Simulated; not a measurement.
**Run report: GaAs, single-point calculation**

System: GaAs (Pnma, 8 atoms in the cell).
Method: DFT, PBE, plane waves, PAW, no spin polarisation.

The structure was made by a generator, so it may or may not be a known phase. Figures and captions count atoms from 1; the log counts them from 0 in places.

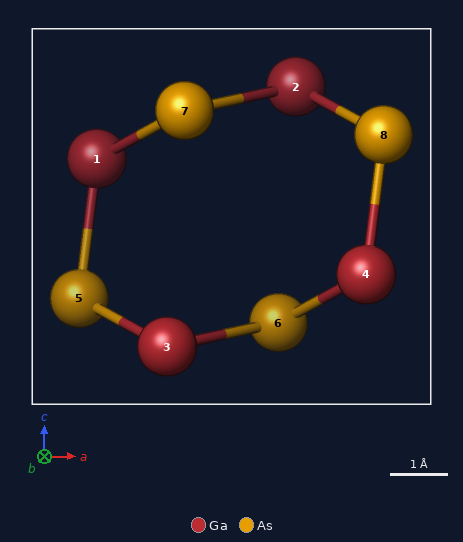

**Figure 1.** The input geometry (ball-and-stick view of the cell of the calculation, along the b axis; atoms are numbered from 1 in the order of the input). An atom can appear more than once, as a periodic image.

Input file:
```yaml
crystal:
  lattice:
    - [7.1034184722, 0.0, 0.0]
    - [0.0, 3.7393711284, 0.0]
    - [0.0, 0.0, 6.7034939469]
  atoms:
    - { symbol: Ga, position: [0.1617435382, 0.75, 0.6541579792] }
    - { symbol: Ga, position: [0.6617435382, 0.75, 0.8458420208] }
    - { symbol: Ga, position: [0.3382564618, 0.25, 0.1541579792] }
    - { symbol: Ga, position: [0.8382564618, 0.25, 0.3458420208] }
    - { symbol: As, position: [0.1179337382, 0.75, 0.2822005623] }
    - { symbol: As, position: [0.6179337382, 0.75, 0.2177994377] }
    - { symbol: As, position: [0.3820662618, 0.25, 0.7822005623] }
    - { symbol: As, position: [0.8820662618, 0.25, 0.7177994377] }
basis:
  ecutwfc: "700 eV"
kpoints:
  mp_grid: { grid: [6, 10, 6] }
hamiltonian:
  xc: pbe
scf:
  occupations: { method: fermi_dirac, width: 0.01 }
output:
  forces: true
  eigenvalues: true
  stress: true
accuracy: medium
```

Machine: 1 thread of Arm Neoverse V2, 240 GiB of memory available, shared host.

Command:
```bash
dft run input.yaml --threads 1 --pin off --max-ram 2560MiB --backend cpu --events-out ev --progress --plain --runs-dir out
```

Log:
```
Engine: dft, aarch64-unknown-linux-gnu
Pseudopotentials: kind: paw
Pseudopotential: Ga, paw, valence charge 13, recommended cutoff 420 eV (normal), Ga.paw
Pseudopotential: As, paw, valence charge 15, recommended cutoff 420 eV (normal), As.paw
Functional definition: PBE
  parameter kappa = 0.804
  parameter beta = 0.06672455060314922
  exchange = pbe_x(kappa = kappa, mu = beta*pi^2/3)
  correlation = pbe_c(beta = beta)
Crystal: 8 atoms, lattice volume = 178.060 Å³
Basis set: ecut = 700 eV, 7487 PW (Γ), exchange–correlation on 128×72×120 points (8 copies of the dense FFT grid, shifted against one another)
Bands: 68, of which v1, the nominal top of the filled ones, is band 56 counted from 1 (55 counted from 0)
Symmetry: 8 space group operations
Space group: Pnma (ITA 62), of the structure as read, at distance tolerance 5.6e-5 Å
k-points: 96 of 360
Non-local potential: Ga, projectors of the file, l = 0: 2, l = 1: 2, l = 2: 3, l = 3: 1
Non-local potential: As, projectors of the file, l = 0: 2, l = 1: 2, l = 2: 3, l = 3: 1
PAW form: soft (Blöchl's): semilocal exchange-correlation on the pseudo side does not see the compensation charge
PAW one-centre angular grid: Ga, 590 points (default); XC on 64 Gauss nodes
PAW one-centre angular grid: As, 590 points (default); XC on 64 Gauss nodes
Initial density: superposition of atomic densities (neutral atoms: chi_scale 0, normalization atom), corrected by the library's trained network
Initial wavefunctions: pseudopotential atomic-orbital guess
Functional: x = pbe(κ = 0.804, μ = 0.2195149727645171), c = pbe(β = 0.06672455060314922)
SCF iter   1: F=—  HF=-34556.916124 eV  |F-HF|=—  |Δ(HF+E_count)|=         —  Δρ=2.12e-3  dr2=1.21e-2  ethr=1.77e-3  ⟨swp⟩=6.1  Hψ=24234  notcnv=0  defer=29
preconditioner: auto → LDOS  [metal: Δε(μ)=0.018 eV  Ē_g=14.185 eV  σ=0.010 eV  W_gap=0.39  n_scr=46 (ndim 8)  ℏωp=23.6 eV  f_vac=0.060  D(μ)=2.17/eV (n_scr^D=8)  β→1.0]
SCF iter   2: F=—  HF=-34556.912208 eV  |F-HF|=—  |Δ(HF+E_count)|=   3.92e-3  Δρ=1.40e-3  dr2=5.95e-3  ethr=1.08e-5  ⟨swp⟩=3.1  Hψ=12740  notcnv=0  defer=589
SCF iter   3: F=—  HF=-34556.910054 eV  |F-HF|=—  |Δ(HF+E_count)|=   2.15e-3  Δρ=2.99e-4  dr2=2.14e-4  ethr=5.31e-6  ⟨swp⟩=3.0  Hψ=10514  notcnv=0  defer=589
SCF iter   4: F=—  HF=-34556.909951 eV  |F-HF|=—  |Δ(HF+E_count)|=   1.03e-4  Δρ=1.07e-4  dr2=1.38e-5  ethr=1.91e-7  ⟨swp⟩=2.1  Hψ=11233  notcnv=0  defer=589
SCF iter   5: F=—  HF=-34556.909974 eV  |F-HF|=—  |Δ(HF+E_count)|=   2.35e-5  Δρ=2.50e-5  dr2=1.13e-6  ethr=1.24e-8  ⟨swp⟩=2.0  Hψ=10447  notcnv=0  defer=589
SCF iter   6: F=—  HF=-34556.909975 eV  |F-HF|=—  |Δ(HF+E_count)|=   3.06e-7  Δρ=7.96e-6  dr2=1.35e-7  ethr=1.01e-9  ⟨swp⟩=2.3  Hψ=10478  notcnv=0  defer=589
SCF iter   7: F=-34556.909975 eV  HF=-34556.909975 eV  |F-HF|=9.67e-9  |Δ(HF+E_count)|=   7.36e-8  Δρ=2.26e-6  dr2=6.06e-9  ethr=8.93e-11  ⟨swp⟩=9.5  Hψ=30411  notcnv=0
SCF 1 converged in 7 iterations: F = -34556.909975 eV  dr2 = 6.06e-9
  greatest PAW one-centre occupation: 0.999 electrons in one spin orbital (limit 2), on the As atom at site 6 (counted from 0), in its partial waves of l = 2
SCF converged after 7 iterations
Free energy (F): -34556.909975 eV
Harris-Foulkes:  -34556.909975 eV  (|F-HF|=9.67e-9)
Internal energy: -34556.909216 eV  (E = F + TS)
E sigma→0 (E₀):  -34556.909595 eV
Entropy (-TS):   -0.000759 eV (-0.095 meV/atom)
Fermi energy:    8.412728 eV
--- Per-component energies (eV) ---
  E_band       = -1225.646902
  E_kinetic    = 869.418365
  E_local      = -15290.212385  (includes V_loc(G=0)·N_el)
  E_nonlocal   = -984.839701
  E_hartree    = 7719.542065
  E_xc         = -591.279546
  E_vxc        = -546.000749  (∫ρ·V_xc dr)
  E_paw        = -15293.440388  (= ΣΔE_a)
  E_vpaw       = -713.092520  (= ΣTr[D̂ρ^β])
  E_aug_tail   = -0.000023  (compensation charges beyond the density's cutoff)
  E_ewald      = -10986.097603
  E_smearing   = -0.000759  (= −TS)
  E_closure    = 0.000000  (closes the sum)
  Σ components = -34556.909975   (vs F -34556.909975, Δ=0.00e0)
--- Forces (eV/Å), atoms counted from 1 ---
  atom   1  Ga     0.00010008    -0.00000000    -0.00256397
  atom   2  Ga     0.00010008     0.00000000     0.00256397
  atom   3  Ga    -0.00010008     0.00000000    -0.00256397
  atom   4  Ga    -0.00010008     0.00000000     0.00256397
  atom   5  As     0.00355620     0.00000000     0.00583673
  atom   6  As     0.00355620     0.00000000    -0.00583673
  atom   7  As    -0.00355620     0.00000000     0.00583673
  atom   8  As    -0.00355620     0.00000000    -0.00583673
  max |Σ_I F_I| component: 1.73e-18 eV/Å
--- Stress (GPa, compression-positive) ---
       -0.038392       0.000000       0.000000
        0.000000      -0.016233       0.000000
        0.000000       0.000000      -0.037076
  P = ⅓ Tr σ = -0.0306 GPa (-0.306 kbar)
--- Band table (eV; the first three rows and the last of 96) ---
  k-point 0: bands = ["-26.9139", "-26.9137", "-26.9132", "-26.9131", "-26.9120", "-26.9117", "-26.9092", "-26.9091", "-26.8962", "-26.8962", "-26.8954", "-26.8947", "-26.8766", "-26.8766", "-26.8764", "-26.8762", "-26.8740", "-26.8737", "-26.8731", "-26.8729", "-6.4750", "-6.4191", "-6.4074", "-6.4069", "-6.3851", "-6.3794", "-6.3788", "-6.3737", "-6.3712", "-6.3695", "-6.3562", "-6.3547", "-6.3532", "-6.3396", "-6.3380", "-6.3348", "-6.3340", "-6.3330", "-6.3203", "-6.3108", "-4.2877", "-2.6056", "-2.4283", "-2.2741", "1.2067", "2.0368", "3.5827", "4.0146", "5.1062", "6.4866", "7.4749", "7.9317", "8.0730", "8.4047", "8.5235", "8.5972", "8.7239", "8.8540", "11.2883", "11.2920", "11.7603", "12.2254", "12.7108", "12.7899", "12.8973", "13.2213", "13.4163", "13.8636"]
  k-point 1: bands = ["-26.9139", "-26.9137", "-26.9132", "-26.9131", "-26.9120", "-26.9117", "-26.9092", "-26.9092", "-26.8962", "-26.8962", "-26.8953", "-26.8948", "-26.8766", "-26.8766", "-26.8764", "-26.8763", "-26.8740", "-26.8737", "-26.8731", "-26.8729", "-6.4724", "-6.4259", "-6.4061", "-6.4055", "-6.3884", "-6.3788", "-6.3780", "-6.3752", "-6.3708", "-6.3648", "-6.3568", "-6.3542", "-6.3525", "-6.3404", "-6.3398", "-6.3331", "-6.3329", "-6.3316", "-6.3212", "-6.3123", "-4.2204", "-2.9073", "-2.2471", "-2.2379", "1.1991", "1.8834", "3.5866", "4.4546", "5.3321", "6.5526", "6.8642", "7.7610", "8.0292", "8.3552", "8.5708", "8.7590", "8.9089", "8.9208", "10.9388", "11.3904", "11.7782", "11.9252", "12.3419", "12.5974", "12.9898", "13.0454", "13.4859", "13.7745"]
  k-point 2: bands = ["-26.9138", "-26.9138", "-26.9132", "-26.9131", "-26.9119", "-26.9118", "-26.9092", "-26.9092", "-26.8962", "-26.8962", "-26.8952", "-26.8949", "-26.8766", "-26.8766", "-26.8764", "-26.8763", "-26.8739", "-26.8737", "-26.8731", "-26.8730", "-6.4649", "-6.4395", "-6.4035", "-6.4004", "-6.3941", "-6.3855", "-6.3759", "-6.3730", "-6.3660", "-6.3632", "-6.3587", "-6.3573", "-6.3449", "-6.3418", "-6.3403", "-6.3329", "-6.3304", "-6.3276", "-6.3236", "-6.3164", "-4.0236", "-3.3232", "-2.1803", "-2.1177", "1.2064", "1.5750", "3.9680", "5.2898", "5.4786", "6.2450", "6.7447", "7.4082", "7.7633", "7.9623", "8.7711", "8.8490", "8.9521", "8.9836", "10.9843", "11.2356", "11.5717", "11.8622", "11.8946", "12.3325", "12.7954", "13.0605", "13.3309", "13.6908"]
  k-point 95: bands = ["-26.9134", "-26.9134", "-26.9134", "-26.9134", "-26.9102", "-26.9102", "-26.9102", "-26.9102", "-26.8954", "-26.8954", "-26.8954", "-26.8954", "-26.8749", "-26.8749", "-26.8749", "-26.8749", "-26.8739", "-26.8739", "-26.8739", "-26.8739", "-6.4713", "-6.4713", "-6.4713", "-6.4713", "-6.3757", "-6.3757", "-6.3757", "-6.3757", "-6.3491", "-6.3491", "-6.3491", "-6.3491", "-6.3408", "-6.3408", "-6.3408", "-6.3408", "-6.3156", "-6.3156", "-6.3156", "-6.3156", "-1.9310", "-1.9310", "-1.9310", "-1.9310", "1.9520", "1.9520", "1.9520", "1.9520", "5.9921", "5.9921", "5.9921", "5.9921", "6.4823", "6.4823", "6.4823", "6.4823", "8.8806", "8.8806", "8.8806", "8.8806", "11.5013", "11.5013", "11.5013", "11.5013", "14.7035", "14.7035", "14.7035", "14.7035"]
```

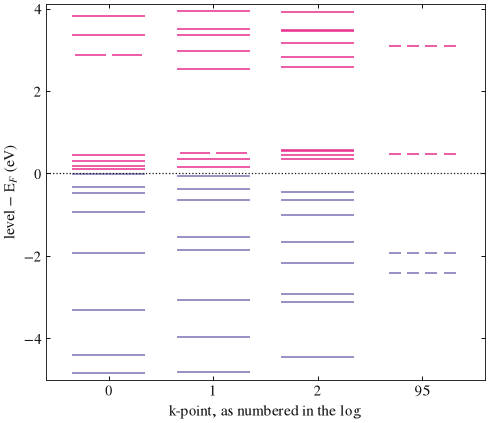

**Figure 2.** Kohn–Sham levels near the Fermi level (dotted) at the few k-points that the log prints; levels within 0.02 eV of each other stand side by side. The system is metallic on the full mesh.

Results in brief:

```tsv
quantity	value
outcome	converged
space group (tolerance 0.01 Å)	Pnma (62)
electrons treated	112
free energy	−34556.9100 eV
Fermi energy	8.413 eV
gap on the k-point mesh	none (metallic)
pressure	−0.03 GPa
largest force (length of the vector)	0.007 eV/Å
wall time	2.1 min
peak memory	1.6 GiB
```

Notes:

Settings chosen away from the usual ones: accuracy set to medium; scf.occupations.method set to fermi_dirac (from gaussian); scf.occupations.width set to 0.01 (from 0.1); basis.ecutwfc set to 700 eV (from 420).
